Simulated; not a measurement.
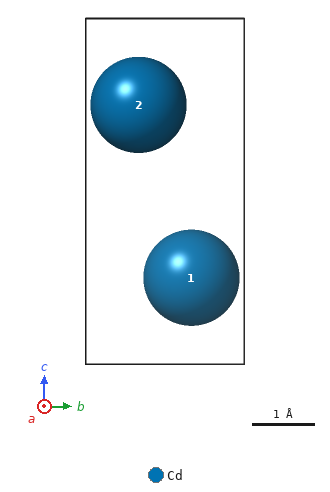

The input geometry (spheres-only view of the cell of the calculation, along the a axis; atoms are numbered from 1 in the order of the input).

## Field-gradient calculation, with input and output: Cd

Cd (P6₃/mmc, 2 atoms in the cell), computed with DFT, PBE, plane waves, PAW, no spin polarisation.

The structure derives from an entry of the Crystallography Open Database. Figures and captions count atoms from 1; the log counts them from 0 in places.

Input:
```yaml
crystal:
  lattice:
    - [2.9788725081, 0.0, 0.0]
    - [-1.489436254, 2.5797792666, 0.0]
    - [0.0, 0.0, 5.61765]
  atoms:
    - { symbol: Cd, position: [0.3333333333, 0.6666666667, 0.25] }
    - { symbol: Cd, position: [0.6666666667, 0.3333333333, 0.75] }
kpoints:
  mp_grid: { grid: [13, 13, 6] }
scf:
  occupations: { method: fermi_dirac, width: 0.05 }
  convergence: { dr2_threshold: 1.0e-08 }
hamiltonian:
  xc: pbe
  pseudopotentials: { kind: paw }
output:
  forces: true
  stress: true
  populations: true
  efg: { contact_densities: true }
  write_density: true
  write_potential: true
  elf: true
  volumetric_format: npy
```

Machine: 1 thread of Arm Neoverse V2, 112 GiB of memory available, shared host.

Run as:
```bash
dft run input.yaml --threads 1 --pin off --max-ram 3072MiB --backend cpu --events-out ev --progress --plain --runs-dir out
```

What the program printed:
```
Warning: output.stress: scf.convergence.dr2_threshold = 1e-8 eV is looser than the 2e-10 eV advised for a printed stress (1e-10 eV for each atom of the cell: 2). What an SCF threshold leaves in a stress goes as its square root, and in the free energy as the threshold itself, and one threshold admits the most on a small cell: of the crystals measured, under no hybrid functional and no lock of the moments, on runs that ended without the residual-converged pass, on stresses that held no estimate of that error, the worst erred by over 100 MPa in a component at 1e-7 eV an atom and by under 5 at 1e-10. Set scf.convergence.dr2_threshold to 2e-10 eV or tighter. The threshold is an SCF's pass mark: one that does not reach it within its budget of iterations ends unconverged, or closes short of it on a stop that the run arms, and scf.convergence.dr2_threshold's page says what that costs each kind of run
Cd: output.efg is read without spin–orbit coupling, which moves field gradients at and beside such atoms by some per cent and up to a factor of two; PAW files take it under magnetization.noncollinear and magnetization.spin_orbit
Engine: dft, aarch64-unknown-linux-gnu
Pseudopotentials: kind: paw
Pseudopotential: Cd, paw, valence charge 20, recommended cutoff 420 eV (normal), Cd.paw
Functional definition: PBE
  parameter kappa = 0.804
  parameter beta = 0.06672455060314922
  exchange = pbe_x(kappa = kappa, mu = beta*pi^2/3)
  correlation = pbe_c(beta = beta)
Crystal: 2 atoms, lattice volume = 43.171 Å³
Basis set: ecut = 420 eV, 835 PW (Γ), exchange–correlation on 40×40×80 points (8 copies of the dense FFT grid, shifted against one another)
Bands: 24, of which v1, the nominal top of the filled ones, is band 20 counted from 1 (19 counted from 0)
Symmetry: 24 space group operations
Space group: P63/mmc (ITA 194), of the structure as read, at distance tolerance 3.5e-5 Å
k-points: 84 of 1014
Non-local potential: Cd, projectors of the file, l = 0: 3, l = 1: 2, l = 2: 2, l = 3: 1
PAW form: soft (Blöchl's): semilocal exchange-correlation on the pseudo side does not see the compensation charge
PAW one-centre angular grid: Cd, 590 points (default); XC on 64 Gauss nodes
Initial density: superposition of atomic densities (neutral atoms: chi_scale 0, normalization atom), corrected by the library's trained network
Initial wavefunctions: pseudopotential atomic-orbital guess
Functional: x = pbe(κ = 0.804, μ = 0.2195149727645171), c = pbe(β = 0.06672455060314922)
SCF iter   1: F=—  HF=-16508.896977 eV  |F-HF|=—  |Δ(HF+E_count)|=         —  Δρ=8.19e-4  dr2=3.09e-4  ethr=1.77e-3  ⟨swp⟩=5.8  Hψ=7840  notcnv=0
preconditioner: auto → Kerker (q_TF=auto, 2.694 Å⁻¹)  [metal: Δε(μ)=0.022 eV  Ē_g=13.280 eV  σ=0.050 eV  W_gap=0.11  n_scr=22 (ndim 8)  ℏωp=27.7 eV  f_vac=0.000  D(μ)=0.50/eV (n_scr^D=2)]
SCF iter   2: F=—  HF=-16508.897531 eV  |F-HF|=—  |Δ(HF+E_count)|=   5.54e-4  Δρ=5.50e-4  dr2=1.53e-4  ethr=7.72e-7  ⟨swp⟩=2.3  Hψ=3851  notcnv=0
SCF iter   3: F=—  HF=-16508.897539 eV  |F-HF|=—  |Δ(HF+E_count)|=   8.24e-6  Δρ=9.57e-5  dr2=5.63e-6  ethr=3.82e-7  ⟨swp⟩=2.7  Hψ=2793  notcnv=0
SCF iter   4: F=—  HF=-16508.897552 eV  |F-HF|=—  |Δ(HF+E_count)|=   1.27e-5  Δρ=5.29e-5  dr2=5.90e-7  ethr=1.41e-8  ⟨swp⟩=2.0  Hψ=3029  notcnv=0
SCF iter   5: F=—  HF=-16508.897552 eV  |F-HF|=—  |Δ(HF+E_count)|=   5.69e-8  Δρ=1.39e-5  dr2=3.97e-8  ethr=1.48e-9  ⟨swp⟩=2.0  Hψ=3407  notcnv=0
SCF iter   6: F=-16508.897552 eV  HF=-16508.897552 eV  |F-HF|=7.31e-10  |Δ(HF+E_count)|=   5.63e-8  Δρ=2.42e-6  dr2=1.95e-9  ethr=2.50e-11  ⟨swp⟩=6.4  Hψ=10258  notcnv=0
SCF 1 converged in 6 iterations: F = -16508.897552 eV  dr2 = 1.95e-9
  greatest PAW one-centre occupation: 1.000 electrons in one spin orbital (limit 2), on the Cd atom at site 1 (counted from 0), in its partial waves of l = 0
SCF converged after 6 iterations
Free energy (F): -16508.897552 eV
Harris-Foulkes:  -16508.897552 eV  (|F-HF|=7.31e-10)
Internal energy: -16508.893652 eV  (E = F + TS)
E sigma→0 (E₀):  -16508.895602 eV
Entropy (-TS):   -0.003900 eV (-1.950 meV/atom)
Fermi energy:    14.719856 eV
--- Per-component energies (eV) ---
  E_band       = -789.148375
  E_kinetic    = 1009.915194
  E_local      = -5877.261087  (includes V_loc(G=0)·N_el)
  E_nonlocal   = 63.965528
  E_hartree    = 2767.558400
  E_xc         = -354.689276
  E_vxc        = -444.952943  (∫ρ·V_xc dr)
  E_paw        = -8163.753116  (= ΣΔE_a)
  E_vpaw       = -1075.933842  (= ΣTr[D̂ρ^β])
  E_aug_tail   = 0.000029  (compensation charges beyond the density's cutoff)
  E_ewald      = -5954.629322
  E_smearing   = -0.003900  (= −TS)
  E_closure    = -0.000000  (closes the sum)
  Σ components = -16508.897552   (vs F -16508.897552, Δ=0.00e0)
--- Forces (eV/Å), atoms counted from 1 ---
  atom   1  Cd    -0.00000000    -0.00000000     0.00000000
  atom   2  Cd     0.00000000     0.00000000    -0.00000000
  max |Σ_I F_I| component: 0.00e0 eV/Å
--- Stress (GPa, compression-positive) ---
        3.238115       0.000000       0.000000
        0.000000       3.238115       0.000000
        0.000000       0.000000       1.936912
  P = ⅓ Tr σ = 2.8044 GPa (28.044 kbar)
--- PAW observables at the nuclei: V_zz in 10²¹ V/m², potentials from the cell's mean, atoms counted from 1 ---
  atom   1  Cd V_zz =    +7.334829   η = 0.0000   by run symmetry: allowed
            electrostatic potential = -7710.361099 V   contact ρ = 1035945.603472 e/Å³
  atom   2  Cd V_zz =    +7.334829   η = 0.0000   by run symmetry: allowed
            electrostatic potential = -7710.361099 V   contact ρ = 1035945.603472 e/Å³
--- Band table (eV; the first three rows and the last of 84) ---
  k-point 0: bands = ["-88.4096", "-88.4085", "-49.4694", "-49.4501", "-49.4321", "-49.4321", "-49.4300", "-49.4300", "4.8194", "5.0858", "5.4499", "5.4499", "5.5010", "5.5010", "5.8421", "5.9731", "5.9731", "6.2248", "6.2248", "11.6657", "11.6831", "25.0356", "28.4399", "29.3934"]
  k-point 1: bands = ["-88.4096", "-88.4086", "-49.4681", "-49.4514", "-49.4320", "-49.4320", "-49.4302", "-49.4302", "4.8370", "5.0678", "5.4486", "5.4486", "5.4939", "5.4939", "5.9948", "5.9948", "6.0094", "6.2119", "6.2119", "9.9336", "13.6851", "23.5539", "28.4555", "29.4368"]
  k-point 2: bands = ["-88.4094", "-88.4088", "-49.4646", "-49.4549", "-49.4316", "-49.4316", "-49.4305", "-49.4305", "4.8852", "5.0184", "5.4495", "5.4495", "5.4767", "5.4767", "6.0497", "6.0497", "6.1739", "6.1739", "6.5095", "8.4825", "15.9401", "21.0041", "28.5171", "29.0537"]
  k-point 83: bands = ["-88.4046", "-88.4046", "-49.4720", "-49.4720", "-49.4645", "-49.4645", "-49.4523", "-49.4523", "5.2566", "5.2566", "5.4432", "5.4432", "5.6149", "5.6149", "5.8184", "5.8184", "6.2178", "6.2178", "14.8526", "14.8526", "16.6923", "16.6923", "17.1207", "17.1207"]
--- Löwdin populations: 2 sites ---
  site symbol       q [e]
     0     Cd     19.4640
     1     Cd     19.4640
  spilling = 0.026802 (of n_electrons = 40.000000)
```

File populations.tsv:
```
# site	symbol	l	j	q
# orbitals = lowdin
# n_electrons = 40.000000
# spilling = 0.026802
0	Cd	0_4S	-	1.998974
0	Cd	0_5S	-	1.487541
0	Cd	1_4P	-	5.999584
0	Cd	2_4D	-	9.977870
1	Cd	0_4S	-	1.998974
1	Cd	0_5S	-	1.487541
1	Cd	1_4P	-	5.999584
1	Cd	2_4D	-	9.977870
```

File rho_z.tsv:
```
# z_ang	rho[e/angstrom^3]
# format = dft-planar-average/11
# lattice	2.978872508	-0.000000000	0.000000000
# lattice	-1.489436254	2.579779267	0.000000000
# lattice	0.000000000	0.000000000	5.617650000
# sites	2
# site	48	0.000000000	1.719852844	1.404412500
# site	48	1.489436254	0.859926422	4.213237500
0.000000	1.069547e-1
0.140441	1.131959e-1
0.280883	1.345658e-1
0.421324	1.801843e-1
0.561765	2.740513e-1
0.702206	4.674885e-1
0.842647	8.239905e-1
0.983089	1.360718e0
1.123530	1.988364e0
1.263971	2.511184e0
1.404413	2.716645e0
1.544854	2.511184e0
1.685295	1.988364e0
1.825736	1.360718e0
1.966177	8.239905e-1
2.106619	4.674885e-1
2.247060	2.740513e-1
2.387501	1.801843e-1
2.527942	1.345658e-1
2.668384	1.131959e-1
2.808825	1.069547e-1
2.949266	1.131959e-1
3.089708	1.345658e-1
3.230149	1.801843e-1
3.370590	2.740513e-1
3.511031	4.674885e-1
3.651473	8.239905e-1
3.791914	1.360718e0
3.932355	1.988364e0
4.072796	2.511184e0
4.213237	2.716645e0
4.353679	2.511184e0
4.494120	1.988364e0
4.634561	1.360718e0
4.775003	8.239905e-1
4.915444	4.674885e-1
5.055885	2.740513e-1
5.196326	1.801843e-1
5.336767	1.345658e-1
5.477209	1.131959e-1
```

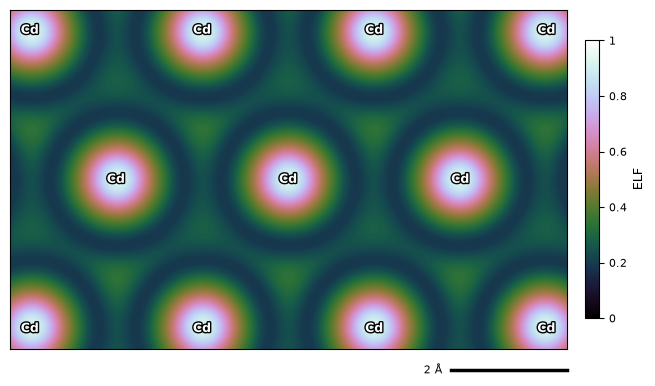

Electron localisation function on the (001) plane of the conventional cell. Cd–Cd (2.98 Å): the ELF is about 0.25 at the midpoint (no localised pair between them). The strong features right at Cd lie inside the PAW spheres (semicore, d or f shells) and say nothing about bonding. In a PAW calculation such maps are meaningful between the atoms, not at the nuclei.

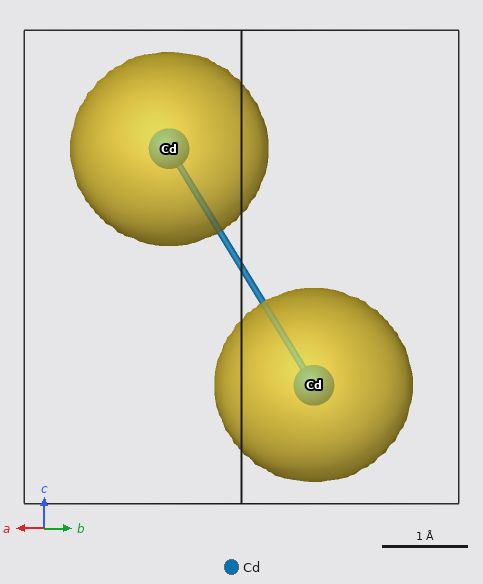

Isosurface of the valence charge density (pseudo) at 0.3 e/Å³ (yellow), seen along [110]. Sticks mark near contacts. The outline is the cell set on symmetry axes. At this value the density breaks into separate islands; it holds about 90 % of the electrons treated as valence (semicore included). It is pinched off along the Cd–Cd (2.98 Å) and Cd–Cd (3.29 Å) contacts. On the grid the lowest density along these lines, outside the cores, is 0.2 e/Å³ (Cd–Cd, 2.98 Å) and 0.12 e/Å³ (Cd–Cd, 3.29 Å).

Key numbers:

| quantity | value |
| --- | --- |
| outcome | converged |
| space group (tolerance 0.01 Å) | P6₃/mmc (194) |
| electrons treated | 40 |
| free energy | −16508.8976 eV |
| Fermi energy | 14.720 eV |
| pressure | 2.80 GPa |
| field gradient V_zz (10²¹ V/m²) | Cd 7.33, Cd 7.33 |
| largest force (length of the vector) | under 0.001 eV/Å |
| wall time | 5.2 s |
| peak memory | 0.38 GiB |

Settings chosen away from the usual ones: magnetization = null, scf.convergence.dr2_threshold = 1e-08. The program warns: the field gradients leave out spin–orbit coupling; the SCF threshold is looser than advised for the printed stress.
